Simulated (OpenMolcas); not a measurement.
**Multiconfigurational calculation for Ni³⁺**

- system: Ni³⁺, among 5 point charges of −2.5 e at 1.92 Å, trigonal bipyramid (D3h), axial distortion 0.95, whose field is part of the energies.
- method: state-averaged SS-CASPT2, IPEA shift 0.25, imaginary shift 0.1 hartree, closed shells 3s 3p correlated, active space 7 electrons in the shell 3d, basis ANO-RCC-VDZP, DKH2 scalar Hamiltonian, spin-orbit coupling by RASSI with atomic mean-field integrals (OpenMolcas)

**Input file**
```
&GATEWAY
Coord
1

Ni 0.0 0.0 0.0
Basis=ANO-RCC-VDZP
Group=NoSym
NoMove
AngMom=0.0 0.0 0.0
AMFI
XField
5 Angstrom 0
1.920000 0.000000 0.000000 -2.500000
-0.960000 1.662769 0.000000 -2.500000
-0.960000 -1.662769 0.000000 -2.500000
0.000000 0.000000 1.824000 -2.500000
0.000000 0.000000 -1.824000 -2.500000
&SEWARD
&RASSCF
FileOrb=start.orb
Symmetry=1
Spin=4
nActEl=7 0 0
Inactive=9
Ras2=5
CIRoot=10 10 1
SDav=10
CIMx=300
Iter=120 100
PrWF=0.3
OrbListing=Nothing
MaxOrb=0
>>> COPY $Project.JobIph JOB001
&RASSCF
FileOrb=start.orb
Symmetry=1
Spin=2
nActEl=7 0 0
Inactive=9
Ras2=5
CIRoot=40 40 1
SDav=40
CIMx=300
Iter=120 100
PrWF=0.3
OrbListing=Nothing
MaxOrb=0
>>> COPY $Project.JobIph JOB002
&RASSI
NrOfJobIphs=2 10 40
1 2 3 4 5 6 7 8 9 10
1 2 3 4 5 6 7 8 9 10 11 12 13 14 15 16 17 18 19 20 21 22 23 24 25 26 27
28 29 30 31 32 33 34 35 36 37 38 39 40
IphNames
JOB001
JOB002
EJob
SpinOrbit
DIPRint=1.0
SOCoupling=1000.0
Subsets=2
Property=9
'ANGMOM' 1 'ANGMOM' 2 'ANGMOM' 3 'MLTPL  1' 1 'MLTPL  1' 2 'MLTPL  1' 3
'AMFI' 1 'AMFI' 2 'AMFI' 3
SOProperty=3
'ANGMOM' 1 'ANGMOM' 2 'ANGMOM' 3
>>> COPY JOB001 $Project.JobIph
&CASPT2
Multistate=10 1 2 3 4 5 6 7 8 9 10
NoMult
Frozen=5
IPEA=0.25
Imaginary=0.1
MaxIter=60
WThr=0.0 0.3 0.05
PrWF=0.5
NoMix
>>> COPY JOB002 $Project.JobIph
&CASPT2
Multistate=40 1 2 3 4 5 6 7 8 9 10 11 12 13 14 15 16 17 18 19 20 21 22
23 24 25 26 27 28 29 30 31 32 33 34 35 36 37 38 39 40
NoMult
Frozen=5
IPEA=0.25
Imaginary=0.1
MaxIter=60
WThr=0.0 0.3 0.05
PrWF=0.5
NoMix
```

The file start.orb holds starting orbitals from an earlier step. A driver script formed the levels outside the program, from RASSI's spin-orbit matrix and the CASPT2 energies (for multi-state variants, the effective Hamiltonian), averaged over the components of each term or state. The log and the time are those of the CASPT2 step.

Hardware: 1 thread of Arm Neoverse V1, 24 GiB of memory available, shared host.

Run as:
```bash
OMP_NUM_THREADS=1 MOLCAS_MEM=1689 MOLCAS_PROJECT=a pymolcas a.inp > a.log  # once for each step of the input, in one work folder
```

**Output (extracts)**
```
--- CASPT2 ---
Orbital specifications:
      -----------------------

      Symmetry species                           1
                                                 a
      Frozen orbitals                            5
      Inactive orbitals                          4
      Active orbitals                            5
      Secondary orbitals                        20
      Deleted orbitals                           0
      Number of basis functions                 34
Type of calculation                        SS-CASPT2
      Fock operator                              state-specific
      IPEA shift                                 0.25
      Real shift                                 0.00
      Imaginary shift                            0.10
      The input orbitals will be transformed to quasi-canonical
Reference energy:       -1527.5317630388
      E2 (Non-variational):      -0.3757970212
      Shift correction:          -0.0000758896
      E2 (Variational):          -0.3758729109
      Total energy:           -1527.9076359497
      Residual norm:              0.0000000886
      Reference weight:           0.94956
      Contributions to the CASPT2 correlation energy
      Active & Virtual Only:         -0.1517899409
      One Inactive Excited:          -0.1667146650
      Two Inactive Excited:          -0.0572924153
Reference energy:       -1527.5317439020
      E2 (Non-variational):      -0.3757717894
      Shift correction:          -0.0000757302
      E2 (Variational):          -0.3758475196
      Total energy:           -1527.9075914216
      Residual norm:              0.0000000891
      Reference weight:           0.94957
      Contributions to the CASPT2 correlation energy
      Active & Virtual Only:         -0.1517742272
      One Inactive Excited:          -0.1667049256
      Two Inactive Excited:          -0.0572926366
::    CASPT2 Root  1     Total energy:  -1527.90763595
::    CASPT2 Root  2     Total energy:  -1527.90759142
::    CASPT2 Root  3     Total energy:  -1527.90041490
::    CASPT2 Root  4     Total energy:  -1527.89461266
::    CASPT2 Root  5     Total energy:  -1527.89461191
::    CASPT2 Root  6     Total energy:  -1527.87164440
::    CASPT2 Root  7     Total energy:  -1527.87126415
::    CASPT2 Root  8     Total energy:  -1527.82979471
::    CASPT2 Root  9     Total energy:  -1527.78962926
::    CASPT2 Root 10     Total energy:  -1527.78963197
--- CASPT2 ---
Orbital specifications:
      -----------------------

      Symmetry species                           1
                                                 a
      Frozen orbitals                            5
      Inactive orbitals                          4
      Active orbitals                            5
      Secondary orbitals                        20
      Deleted orbitals                           0
      Number of basis functions                 34
Type of calculation                        SS-CASPT2
      Fock operator                              state-specific
      IPEA shift                                 0.25
      Real shift                                 0.00
      Imaginary shift                            0.10
      The input orbitals will be transformed to quasi-canonical
Reference energy:       -1527.4383111104
      E2 (Non-variational):      -0.3780639144
      Shift correction:          -0.0000876248
      E2 (Variational):          -0.3781515392
      Total energy:           -1527.8164626496
      Residual norm:              0.0000003145
      Reference weight:           0.95059
      Contributions to the CASPT2 correlation energy
      Active & Virtual Only:         -0.1518216301
      One Inactive Excited:          -0.1673128155
      Two Inactive Excited:          -0.0589294687
Reference energy:       -1527.4383111092
      E2 (Non-variational):      -0.3780360469
      Shift correction:          -0.0000875989
      E2 (Variational):          -0.3781236459
      Total energy:           -1527.8164347550
      Residual norm:              0.0000003144
      Reference weight:           0.95060
      Contributions to the CASPT2 correlation energy
      Active & Virtual Only:         -0.1518208583
      One Inactive Excited:          -0.1672901350
      Two Inactive Excited:          -0.0589250537
::    CASPT2 Root  1     Total energy:  -1527.81646265
::    CASPT2 Root  2     Total energy:  -1527.81643476
::    CASPT2 Root  3     Total energy:  -1527.81150527
::    CASPT2 Root  4     Total energy:  -1527.81150493
::    CASPT2 Root  5     Total energy:  -1527.80807296
::    CASPT2 Root  6     Total energy:  -1527.80804633
::    CASPT2 Root  7     Total energy:  -1527.80786820
::    CASPT2 Root  8     Total energy:  -1527.79806638
::    CASPT2 Root  9     Total energy:  -1527.79803946
::    CASPT2 Root 10     Total energy:  -1527.79807244
::    CASPT2 Root 11     Total energy:  -1527.79807252
::    CASPT2 Root 12     Total energy:  -1527.78769451
::    CASPT2 Root 13     Total energy:  -1527.77685565
::    CASPT2 Root 14     Total energy:  -1527.77680358
::    CASPT2 Root 15     Total energy:  -1527.77506586
::    CASPT2 Root 16     Total energy:  -1527.77506968
::    CASPT2 Root 17     Total energy:  -1527.76831638
::    CASPT2 Root 18     Total energy:  -1527.76830856
::    CASPT2 Root 19     Total energy:  -1527.76310101
::    CASPT2 Root 20     Total energy:  -1527.76310071
::    CASPT2 Root 21     Total energy:  -1527.77745784
::    CASPT2 Root 22     Total energy:  -1527.76929775
::    CASPT2 Root 23     Total energy:  -1527.76930909
::    CASPT2 Root 24     Total energy:  -1527.76508986
::    CASPT2 Root 25     Total energy:  -1527.76289223
::    CASPT2 Root 26     Total energy:  -1527.76289026
::    CASPT2 Root 27     Total energy:  -1527.74000190
::    CASPT2 Root 28     Total energy:  -1527.74000038
::    CASPT2 Root 29     Total energy:  -1527.69479955
::    CASPT2 Root 30     Total energy:  -1527.69068242
```

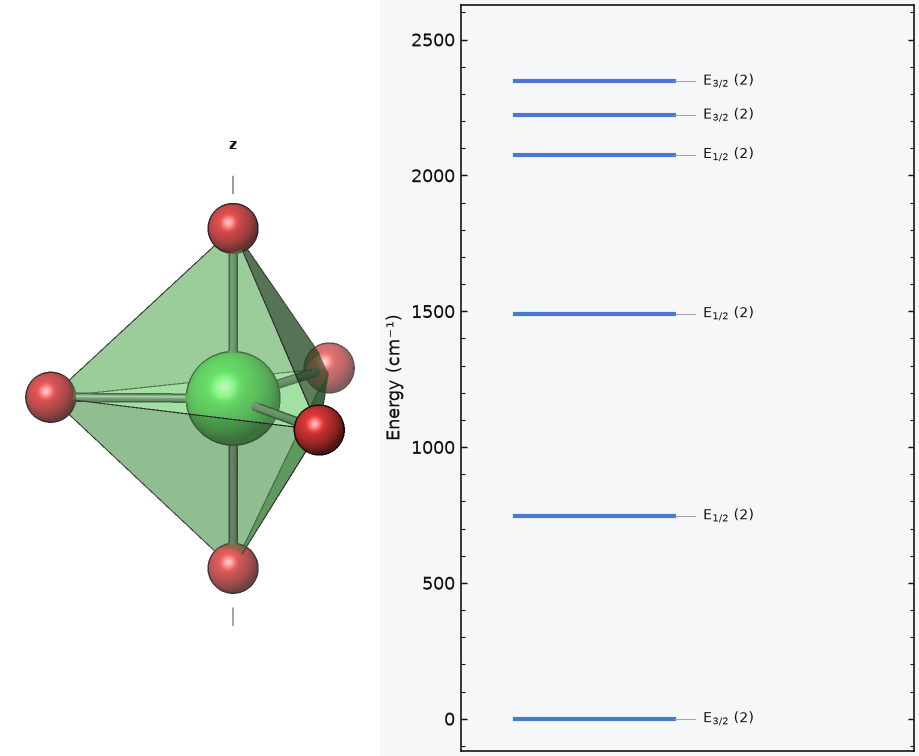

*Ni³⁺ (3d⁷) among 5 point charges of −2.5 e at 1.92 Å, arranged as: trigonal bipyramid (D3h), axial distortion 0.95, with its levels. Labels give the representation in O, Td, D4 or D3 as the site allows (double group for half-integer spin) where it could be assigned and, in brackets, the degeneracy; spin-free states, where drawn, share the zero of the spin-orbit levels.*

The ground level is E₃/₂, a Kramers doublet, 100 % from states of spin multiplicity 4. Its principal g values are 0.00, 0.00 and 11.99, easy-axis. The next level lies at 747 cm⁻¹ (E₁/₂).

**Results in brief**

- outcome: converged
- energy of the lowest spin-free term: −1527.90764 hartree
- energy of the lowest spin-orbit level: −1527.91313 hartree
- CASPT2 correlation energy: −0.3759 hartree
- largest spread among components of a term: 83.5 cm⁻¹
- lowest reference weight: 0.944
- wall time: 4.9 s

**Remarks**

The components of ⁴E, which symmetry makes degenerate, are split by 83 cm⁻¹ in CASPT2. This is an artefact; the levels of such states rest on averages and are uncertain by about as much. Limits: point charges lack covalency, field too small at true ligand charges; small active space favours high spin, ground spin may be wrong.
